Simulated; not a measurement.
# Monolayer HfNCl, strain -4 %: surface electronic structure

How far below the vacuum do the levels of monolayer HfNCl, strain -4 % lie, and where along the normal do they sit? Spin–orbit coupling is left out of the bands unless a step names it.

Program: an electronic-structure code. Level of theory: DFT, PBEsol, plane-wave PAW, scalar-relativistic; PAW set soft_1. Results are calculated unless marked as measured.

## 1. Starting point

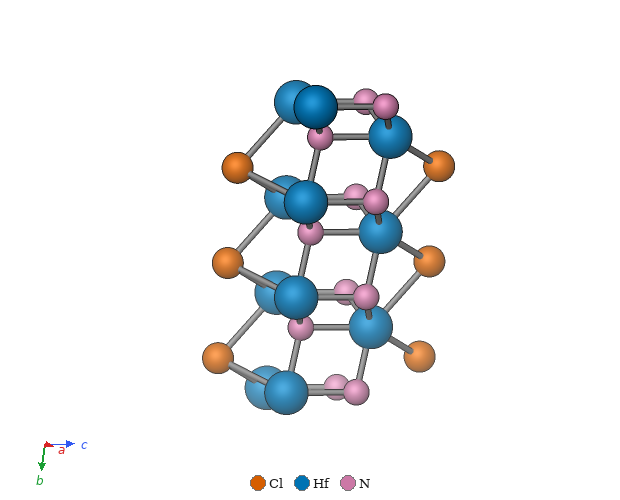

The cell as given, from the side, with the c axis across the page (chlorine orange, hafnium blue, nitrogen pink). 1×3×1 cells are drawn. Some periodic images of atoms are drawn too.

The cell holds 6 atoms: 2 Cl, 2 Hf and 2 N. Its edges and angles: a = 3.422 Å, b = 3.422 Å, c = 21.205 Å, α = 90.0°, β = 90.0°, γ = 120.0°. It derives from HfNCl. How the cell was made: sheets cut from a layered crystal; 1 sheet; biaxial strain (%): -4. Regions: L1, 1 atom (1 Cl); L2, 2 atoms (1 N and 1 Hf); L3, 2 atoms (1 Hf and 1 N); rest, 1 atom (1 Cl). Vacuum lies along c.

## 2. Relaxation

The cut or typed positions aren't at rest, and spectra shift with geometry, so the relaxation comes first. A dispersion term is on.

File input.yaml:

```yaml
crystal:
  lattice:
    - [3.4220034211, 0.0, 0.0]
    - [-1.7110017101, 2.9635418938, 0.0]
    - [0.0, 0.0, 21.2052067751]
  atoms:
    - { symbol: Cl, position: [0.333333333, 0.666666667, 0.646313281] }
    - { symbol: Hf, position: [0.666666667, 0.333333333, 0.561207377] }
    - { symbol: "N", position: [0.0, 0.0, 0.540272788] }
    - { symbol: "N", position: [0.666666667, 0.333333333, 0.459727212] }
    - { symbol: Hf, position: [0.0, 0.0, 0.438792623] }
    - { symbol: Cl, position: [0.333333333, 0.666666667, 0.353686719] }
kpoints:
  mp_grid: { grid: [6, 6, 1] }
scf:
  occupations: { method: fermi_dirac, width: 0.02 }
  n_extra_bands: 8
hamiltonian:
  xc: pbesol
  pseudopotentials: { kind: paw, paw: { folder: soft_1 }, xc_functional: pbe }
  dispersion: d3bj
output:
  forces: true
  write_potential: true
  volumetric_format: []
relax:
  f_tol: 0.03
  max_steps: 45
```

Started as:

```bash
> dft run input.yaml --threads 4 --pin off --max-ram 11264MiB --backend cpu --events-out ev --progress --plain --runs-dir out
```

Numbers of over 12 decimals in the logs are rounded to 6 here.

The log of the run:

```text
scf.n_extra_bands = 8 over 38 filled bands (N_el = 76.0): the run solves 46 bands
Engine: dft, x86_64-unknown-linux-gnu
Pseudopotentials: kind: paw
Pseudopotential: Cl, paw, valence charge 7, recommended cutoff 420 eV (normal), soft_1/Cl.paw
Pseudopotential: Hf, paw, valence charge 26, recommended cutoff 420 eV (normal), soft_1/Hf.paw
Pseudopotential: N, paw, valence charge 5, recommended cutoff 420 eV (normal), soft_1/N.paw
Functional definition: PBEsol
  exchange = pbesol_x
  correlation = pbesol_c
Crystal: 6 atoms, lattice volume = 215.047 Å³
Basis set: ecut = 420 eV, 4187 PW (Γ), exchange–correlation on 48×48×288 points (8 copies of the dense FFT grid, shifted against one another)
Bands: 46, of which v1, the nominal top of the filled ones, is band 38 counted from 1 (37 counted from 0)
Symmetry: 12 space group operations
Space group: P-3m1 (ITA 164), of the structure as read, at distance tolerance 6.0e-5 Å
k-points: 7 of 36
Non-local potential: Cl, projectors of the file, l = 0: 2, l = 1: 2, l = 2: 1
Non-local potential: Hf, projectors of the file, l = 0: 3, l = 1: 2, l = 2: 2, l = 3: 3
Non-local potential: N, projectors of the file, l = 0: 2, l = 1: 2, l = 2: 1
PAW form: soft (Blöchl's): semilocal exchange-correlation on the pseudo side does not see the compensation charge
PAW frozen core: Cl, regenerated for the run's functional, and the local potential with it (the file was generated under x = pbe(κ = 0.804, μ = 0.219515), c = pbe(β = 0.066725))
PAW frozen core: Hf, regenerated for the run's functional, and the local potential with it (the file was generated under x = pbe(κ = 0.804, μ = 0.219515), c = pbe(β = 0.066725))
PAW frozen core: N, regenerated for the run's functional, and the local potential with it (the file was generated under x = pbe(κ = 0.804, μ = 0.219515), c = pbe(β = 0.066725))
PAW one-centre angular grid: Cl, 110 points (default); XC on 64 Gauss nodes
PAW one-centre angular grid: Hf, 590 points (default); XC on 64 Gauss nodes
PAW one-centre angular grid: N, 110 points (default); XC on 64 Gauss nodes
Initial density: superposition of atomic densities (neutral atoms: chi_scale 0, normalization atom)
Initial wavefunctions: pseudopotential atomic-orbital guess
Functional: x = pbesol(κ = 0.804, μ = 0.123457), c = pbesol(β = 0.046)
SCF iter   1: F=—  HF=-34095.634611 eV  |F-HF|=—  |Δ(HF+E_count)|=         —  Δρ=9.43e-2  dr2=2.66e1  ethr=3.10e-3  ⟨swp⟩=8.0  Hψ=1450  notcnv=0
preconditioner: auto → Resta (q_TF=auto, 2.294 Å⁻¹)  ε∞=2.6  [insulator: Δε(μ)=2.140 eV  Ē_g=16.890 eV  σ=0.020 eV  W_gap=1.00  n_scr=44 (ndim 8)  ℏωp=21.5 eV  f_vac=0.577  D(μ)=0.00/eV (n_scr^D=0)  ε∞_Penn≈2.6  vacuum switching on, ρ_ref=2.1e-2 e/Å³]
SCF iter   2: F=—  HF=-34089.083988 eV  |F-HF|=—  |Δ(HF+E_count)|=    6.55e0  Δρ=3.90e-2  dr2=2.10e0  ethr=3.10e-3  ⟨swp⟩=4.0  Hψ=853  notcnv=0  defer=18
SCF iter   3: F=—  HF=-34088.629071 eV  |F-HF|=—  |Δ(HF+E_count)|=   4.55e-1  Δρ=1.45e-2  dr2=2.84e-1  ethr=2.76e-3  ⟨swp⟩=2.7  Hψ=553  notcnv=0  defer=18
SCF iter   4: F=—  HF=-34088.592673 eV  |F-HF|=—  |Δ(HF+E_count)|=   3.64e-2  Δρ=3.54e-3  dr2=3.04e-2  ethr=3.74e-4  ⟨swp⟩=3.3  Hψ=682  notcnv=0  defer=18
SCF iter   5: F=—  HF=-34088.581354 eV  |F-HF|=—  |Δ(HF+E_count)|=   1.13e-2  Δρ=8.17e-4  dr2=2.20e-3  ethr=4.00e-5  ⟨swp⟩=3.1  Hψ=649  notcnv=0  defer=18
SCF iter   6: F=—  HF=-34088.580471 eV  |F-HF|=—  |Δ(HF+E_count)|=   8.83e-4  Δρ=4.10e-4  dr2=3.58e-4  ethr=2.90e-6  ⟨swp⟩=3.3  Hψ=733  notcnv=0  defer=18
SCF iter   7: F=—  HF=-34088.580451 eV  |F-HF|=—  |Δ(HF+E_count)|=   2.00e-5  Δρ=1.41e-4  dr2=5.35e-5  ethr=4.72e-7  ⟨swp⟩=2.0  Hψ=540  notcnv=0  defer=18
SCF iter   8: F=-34088.580449 eV  HF=-34088.580448 eV  |F-HF|=1.88e-7  |Δ(HF+E_count)|=   2.53e-6  Δρ=3.88e-5  dr2=2.61e-6  ethr=2.96e-8  ⟨swp⟩=13.6  Hψ=3778  notcnv=0
SCF 1 converged in 8 iterations: F = -34088.580449 eV  dr2 = 2.61e-6
  greatest PAW one-centre occupation: 0.998 electrons in one spin orbital (limit 2), on the Hf atom at site 4 (counted from 0), in its partial waves of l = 0
relax step   1: F+E_penalty+E_count = -34088.58044854 eV  Δ(F+E_penalty+E_count) = +0.000e0 eV  max|allowed force component| = 9.260e-1 eV/Å  Δτ_max = 0.0000 Å  (8 SCF iters, dr2 threshold 2.25e-5 eV, accepted)
Initial density: handed on by an earlier stage of this run
Initial wavefunctions: those handed on with the density
iter 1 solved again at ethr=7.44e-5 eV; its pass at ethr=3.10e-3 eV (dr2=5.65e-2 eV) is discarded
SCF iter   1: F=—  HF=-34088.632360 eV  |F-HF|=—  |Δ(HF+E_count)|=         —  Δρ=5.52e-3  dr2=5.36e-2  ethr=7.44e-5  ⟨swp⟩=2.1  Hψ=1325  notcnv=0  defer=20
preconditioner: auto → Resta (q_TF=auto, 2.294 Å⁻¹)  ε∞=2.6  [insulator: Δε(μ)=2.425 eV  Ē_g=16.791 eV  σ=0.020 eV  W_gap=1.00  n_scr=44 (ndim 8)  ℏωp=21.5 eV  f_vac=0.570  D(μ)=0.00/eV (n_scr^D=0)  ε∞_Penn≈2.6  vacuum switching on, ρ_ref=2.0e-2 e/Å³]
SCF iter   2: F=—  HF=-34088.622585 eV  |F-HF|=—  |Δ(HF+E_count)|=   9.77e-3  Δρ=2.39e-3  dr2=9.85e-3  ethr=7.05e-5  ⟨swp⟩=2.9  Hψ=533  notcnv=0  defer=20
SCF iter   3: F=—  HF=-34088.621421 eV  |F-HF|=—  |Δ(HF+E_count)|=   1.16e-3  Δρ=1.34e-3  dr2=2.57e-3  ethr=1.30e-5  ⟨swp⟩=2.0  Hψ=542  notcnv=0  defer=20
SCF iter   4: F=—  HF=-34088.621225 eV  |F-HF|=—  |Δ(HF+E_count)|=   1.96e-4  Δρ=2.90e-4  dr2=1.50e-4  ethr=3.38e-6  ⟨swp⟩=2.0  Hψ=527  notcnv=0  defer=20
SCF iter   5: F=—  HF=-34088.621231 eV  |F-HF|=—  |Δ(HF+E_count)|=   6.05e-6  Δρ=1.35e-4  dr2=3.21e-5  ethr=7.05e-8  ⟨swp⟩=11.9  Hψ=3536  notcnv=0
SCF iter   6: F=-34088.621226 eV  HF=-34088.621228 eV  |F-HF|=2.00e-6  |Δ(HF+E_count)|=   3.80e-6  Δρ=3.24e-5  dr2=1.56e-6  ethr=4.23e-8  ⟨swp⟩=13.0  Hψ=3509  notcnv=0
SCF 2 converged in 6 iterations: F = -34088.621226 eV  dr2 = 1.56e-6
  greatest PAW one-centre occupation: 0.998 electrons in one spin orbital (limit 2), on the Hf atom at site 4 (counted from 0), in its partial waves of l = 3
relax step   2: F+E_penalty+E_count = -34088.62122555 eV  Δ(F+E_penalty+E_count) = -4.078e-2 eV  max|allowed force component| = 6.106e-1 eV/Å  Δτ_max = 0.1227 Å  (6 SCF iters, dr2 threshold 5.36e-5 eV, accepted)
SCF iter   1: F=—  HF=-34088.655411 eV  |F-HF|=—  |Δ(HF+E_count)|=         —  Δρ=2.04e-3  dr2=1.40e-2  ethr=1.01e-4  ⟨swp⟩=5.3  Hψ=806  notcnv=0  defer=20
preconditioner: auto → Resta (q_TF=auto, 2.294 Å⁻¹)  ε∞=2.6  [insulator: Δε(μ)=2.377 eV  Ē_g=16.882 eV  σ=0.020 eV  W_gap=1.00  n_scr=44 (ndim 8)  ℏωp=21.5 eV  f_vac=0.576  D(μ)=0.00/eV (n_scr^D=0)  ε∞_Penn≈2.6  vacuum switching on, ρ_ref=2.1e-2 e/Å³]
SCF iter   2: F=—  HF=-34088.651511 eV  |F-HF|=—  |Δ(HF+E_count)|=   3.90e-3  Δρ=8.35e-4  dr2=1.54e-3  ethr=1.84e-5  ⟨swp⟩=2.6  Hψ=521  notcnv=0  defer=20
SCF iter   3: F=—  HF=-34088.651071 eV  |F-HF|=—  |Δ(HF+E_count)|=   4.40e-4  Δρ=4.00e-4  dr2=3.55e-4  ethr=2.02e-6  ⟨swp⟩=2.0  Hψ=550  notcnv=0  defer=20
SCF iter   4: F=—  HF=-34088.651008 eV  |F-HF|=—  |Δ(HF+E_count)|=   6.25e-5  Δρ=1.24e-4  dr2=2.52e-5  ethr=4.67e-7  ⟨swp⟩=2.0  Hψ=498  notcnv=0  defer=20
SCF iter   5: F=-34088.651007 eV  HF=-34088.651008 eV  |F-HF|=9.74e-7  |Δ(HF+E_count)|=   2.65e-8  Δρ=4.69e-5  dr2=3.59e-6  ethr=3.07e-8  ⟨swp⟩=13.1  Hψ=3577  notcnv=0
SCF 3 converged in 5 iterations: F = -34088.651007 eV  dr2 = 3.59e-6
relax step   3: F+E_penalty+E_count = -34088.65100724 eV  Δ(F+E_penalty+E_count) = -2.978e-2 eV  max|allowed force component| = 1.247e-1 eV/Å  Δτ_max = 0.0481 Å  (5 SCF iters, dr2 threshold 2.33e-5 eV, accepted)
SCF iter   1: F=—  HF=-34088.652395 eV  |F-HF|=—  |Δ(HF+E_count)|=         —  Δρ=4.89e-4  dr2=8.58e-4  ethr=2.61e-6  ⟨swp⟩=2.9  Hψ=696  notcnv=0  defer=20
preconditioner: auto → Resta (q_TF=auto, 2.294 Å⁻¹)  ε∞=2.6  [insulator: Δε(μ)=2.378 eV  Ē_g=16.860 eV  σ=0.020 eV  W_gap=1.00  n_scr=44 (ndim 8)  ℏωp=21.5 eV  f_vac=0.576  D(μ)=0.00/eV (n_scr^D=0)  ε∞_Penn≈2.6  vacuum switching on, ρ_ref=2.1e-2 e/Å³]
SCF iter   2: F=—  HF=-34088.652082 eV  |F-HF|=—  |Δ(HF+E_count)|=   3.13e-4  Δρ=2.12e-4  dr2=1.07e-4  ethr=1.13e-6  ⟨swp⟩=2.0  Hψ=474  notcnv=0  defer=20
SCF iter   3: F=—  HF=-34088.652049 eV  |F-HF|=—  |Δ(HF+E_count)|=   3.28e-5  Δρ=1.07e-4  dr2=2.46e-5  ethr=1.41e-7  ⟨swp⟩=2.0  Hψ=498  notcnv=0  defer=20
SCF iter   4: F=—  HF=-34088.652044 eV  |F-HF|=—  |Δ(HF+E_count)|=   5.72e-6  Δρ=2.95e-5  dr2=1.36e-6  ethr=3.24e-8  ⟨swp⟩=2.0  Hψ=500  notcnv=0  defer=20
SCF iter   5: F=-34088.652043 eV  HF=-34088.652043 eV  |F-HF|=1.54e-7  |Δ(HF+E_count)|=   1.41e-7  Δρ=1.23e-5  dr2=1.98e-7  ethr=1.28e-9  ⟨swp⟩=12.0  Hψ=2972  notcnv=0
SCF 4 converged in 5 iterations: F = -34088.652043 eV  dr2 = 1.98e-7
  Residual-converged pass: ⟨swp⟩=1.0  Hψ=350  notcnv=0  max |occ|·‖R‖ = 7.1e-9 eV (tolerance 1.0e-8 eV)  dr2=1.98e-7  dr2_onsite=8.39e-8  max |Δocc| = 0.0e0
relax step   4: F+E_penalty+E_count = -34088.65204324 eV  Δ(F+E_penalty+E_count) = -1.036e-3 eV  max|allowed force component| = 3.386e-2 eV/Å  Δτ_max = 0.0056 Å  (5 SCF iters, dr2 threshold 9.72e-7 eV, accepted)
SCF iter   1: F=—  HF=-34088.652321 eV  |F-HF|=—  |Δ(HF+E_count)|=         —  Δρ=3.00e-4  dr2=2.76e-4  ethr=5.78e-6  ⟨swp⟩=2.1  Hψ=597  notcnv=0  defer=20
preconditioner: auto → Resta (q_TF=auto, 2.294 Å⁻¹)  ε∞=2.6  [insulator: Δε(μ)=2.378 eV  Ē_g=16.856 eV  σ=0.020 eV  W_gap=1.00  n_scr=44 (ndim 8)  ℏωp=21.5 eV  f_vac=0.575  D(μ)=0.00/eV (n_scr^D=0)  ε∞_Penn≈2.6  vacuum switching on, ρ_ref=2.1e-2 e/Å³]
SCF iter   2: F=—  HF=-34088.652274 eV  |F-HF|=—  |Δ(HF+E_count)|=   4.71e-5  Δρ=1.29e-4  dr2=3.80e-5  ethr=3.63e-7  ⟨swp⟩=2.0  Hψ=510  notcnv=0  defer=20
SCF iter   3: F=—  HF=-34088.652195 eV  |F-HF|=—  |Δ(HF+E_count)|=   7.86e-5  Δρ=7.08e-5  dr2=8.96e-6  ethr=5.00e-8  ⟨swp⟩=2.1  Hψ=501  notcnv=0  defer=20
SCF iter   4: F=—  HF=-34088.652193 eV  |F-HF|=—  |Δ(HF+E_count)|=   1.87e-6  Δρ=1.85e-5  dr2=5.33e-7  ethr=1.18e-8  ⟨swp⟩=2.0  Hψ=501  notcnv=0  defer=20
SCF iter   5: F=-34088.652193 eV  HF=-34088.652193 eV  |F-HF|=6.43e-8  |Δ(HF+E_count)|=   3.70e-8  Δρ=7.81e-6  dr2=8.70e-8  ethr=1.32e-10  ⟨swp⟩=11.6  Hψ=2884  notcnv=0
SCF 5 converged in 5 iterations: F = -34088.652193 eV  dr2 = 8.70e-8
relax step   5: F+E_penalty+E_count = -34088.65219335 eV  Δ(F+E_penalty+E_count) = -1.501e-4 eV  max|allowed force component| = 2.978e-4 eV/Å  Δτ_max = 0.0032 Å  (5 SCF iters, accepted)
NSCF: frozen V_eff on 7 k-points
the band table was solved once a step of the walk had ended and its energy, with any forces and stress, was formed, with the checks that follow a solve (1916 applications of the Hamiltonian). They found nothing against the state; the energy, forces and stress were not computed again (output.eigenvalues in the input reference)
SCF converged after 5 iterations
Free energy (F): -34088.652193 eV
Harris-Foulkes:  -34088.652193 eV  (|F-HF|=6.43e-8)
Internal energy: -34088.652193 eV  (E = F + TS)
E sigma→0 (E₀):  -34088.652193 eV
Fermi energy:    2.492307 eV
--- Per-component energies (eV) ---
  E_band       = -980.134092
  E_kinetic    = 1387.398588
  E_local      = -103405.535689  (includes V_loc(G=0)·N_el)
  E_nonlocal   = 272.442358
  E_hartree    = 50920.935163
  E_xc         = -863.095935
  E_vxc        = -895.751459  (∫ρ·V_xc dr)
  E_paw        = -16687.665883  (= ΣΔE_a)
  E_vpaw       = -180.515666  (= ΣTr[D̂ρ^β])
  E_aug_tail   = 0.002139  (compensation charges beyond the density's cutoff)
  E_ewald      = 34285.414920
  E_disp       = -1.263030  (pairwise vdW)
  E_core_change = 2.715174  (= ΣΔE_core)
  E_smearing   = -0.000000  (= −TS)
  E_closure    = 0.000000  (closes the sum)
  Σ components = -34088.652193   (vs F -34088.652193, Δ=0.00e0)
--- Forces (eV/Å), atoms counted from 1 ---
  atom   1  Cl    -0.00000000    -0.00000000    -0.00029784
  atom   2  Hf     0.00000000    -0.00000000    -0.00005065
  atom   3  N      0.00000000     0.00000000     0.00023078
  atom   4  N     -0.00000000     0.00000000    -0.00023078
  atom   5  Hf    -0.00000000     0.00000000     0.00005065
  atom   6  Cl     0.00000000     0.00000000     0.00029784
  max |Σ_I F_I| component: 1.85e-17 eV/Å
--- Band table (eV; the first three rows and the last of 7) ---
  k-point 0: bands = [... 34 lower, -0.0311, 0.0041, 0.0041, 1.3083, 4.7951, 4.7951, 5.4580, 5.7980, ... 4 higher]
  k-point 1: bands = [... 34 lower, -0.7033, -0.4097, -0.1160, 1.0598, 4.9284, 4.9983, 5.4201, 6.0338, ... 4 higher]
  k-point 2: bands = [... 34 lower, -0.8489, -0.5175, -0.0287, 0.6181, 5.3508, 5.4687, 5.6699, 6.4325, ... 4 higher]
  k-point 6: bands = [... 34 lower, -1.2127, -0.2264, -0.2264, 0.8103, 3.6902, 4.6070, 6.3952, 6.3952, ... 4 higher]
--- Relaxed structure (5 steps of the walk, 5 accepted, 0 SCFs on fresh bases) ---
  F+E_penalty+E_count = -34088.65219335 eV   max|allowed force component| = 2.978e-4 eV/Å
  atoms:
    - { symbol: Cl, position: [0.333333, 0.666667, 0.650085] }
    - { symbol: Hf, position: [0.666667, 0.333333, 0.563907] }
    - { symbol: N, position: [0, 0, 0.540259] }
    - { symbol: N, position: [0.666667, 0.333333, 0.459741] }
    - { symbol: Hf, position: [0, 0, 0.436093] }
    - { symbol: Cl, position: [0.333333, 0.666667, 0.349915] }
```

The job ended after 16 s (4 threads of Intel Xeon at 2.50GHz (Skylake/Cascade Lake), shared host; peak memory 0.63 GiB).

Relaxation path:

```csv
step,energy less that of the first step (eV),largest force component (eV/Å)
1,0.0000,0.9260
2,-0.0408,0.6106
3,-0.0706,0.1247
4,-0.0716,0.0339
5,-0.0717,0.0003
```

The run keeps the 12 symmetry operations that it works with, so distortions that break them were not tested.

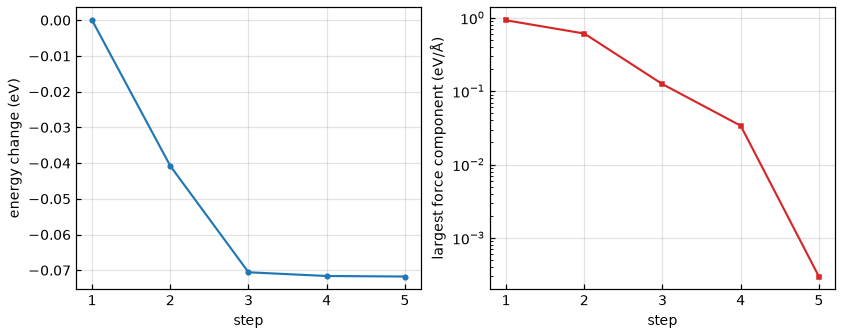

Energy and largest force along the relaxation.

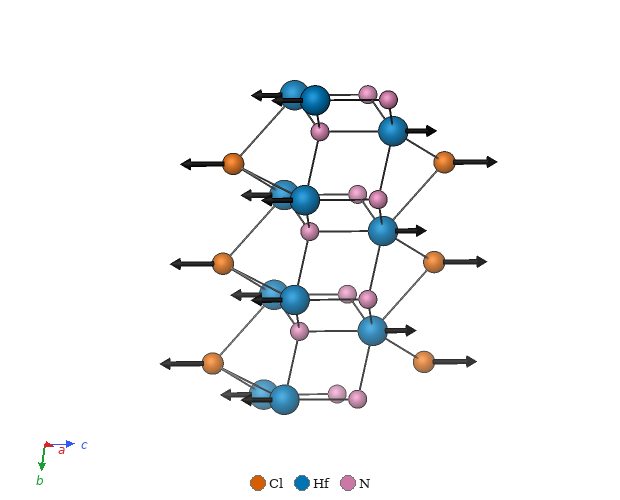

Displacements in the relaxation, exaggerated; the longest in the cell stands for 0.08 Å. 1×3×1 cells are drawn. Some periodic images of atoms are drawn too.

The atoms that moved most (Å):

```csv
atom,dx,dy,dz,length
Cl1,0.000,0.000,0.080,0.080
Cl6,0.000,0.000,-0.080,0.080
Hf2,0.000,0.000,0.057,0.057
Hf5,0.000,0.000,-0.057,0.057
```

Final coordinates:

```cif
data_structure
_symmetry_space_group_name_H-M 'P 1'
_symmetry_Int_Tables_number 1
_cell_length_a 3.4220
_cell_length_b 3.4220
_cell_length_c 21.2052
_cell_angle_alpha 90.000
_cell_angle_beta 90.000
_cell_angle_gamma 120.000
_cell_volume 215.05
loop_
_atom_site_label
_atom_site_type_symbol
_atom_site_fract_x
_atom_site_fract_y
_atom_site_fract_z
_atom_site_occupancy
Cl1 Cl 0.33333 0.66667 0.65009 1
Hf2 Hf 0.66667 0.33333 0.56391 1
N3 N 0.00000 0.00000 0.54026 1
N4 N 0.66667 0.33333 0.45974 1
Hf5 Hf 0.00000 0.00000 0.43609 1
Cl6 Cl 0.33333 0.66667 0.34991 1
```

A gap read on the k-mesh alone can miss the band edges.

This step gave:

* free energy: -34088.6522 eV
* Fermi energy: 2.492 eV
* symmetry operations: 12
* gap on the k-mesh: 2.382 eV
* ionisation potential, upper face: 6.396 eV
* upper vacuum level less the lowest empty level (Kohn–Sham affinity): 4.014 eV
* ionisation potential, lower face: 6.396 eV

The relaxation ends 12 meV an atom lower, with a largest force component of 3.0e-4 eV/Å.

(Continued in part 2 of 3.)

[Logs are printed without paths, hosts, clocks, repeated set-up lines and the standing remarks that a program may print on its own settings, such as how far it seeks lower states.]

[Hosts, paths, dates, database ids (printed as entryN), source tags and the programs' standing remarks are cut or masked in the printed files.]

[Maps of the electrostatic potential energy from the program leave out the sawtooth potential of an applied field or a dipole correction, so their vacuum need not be flat; work functions include it.]
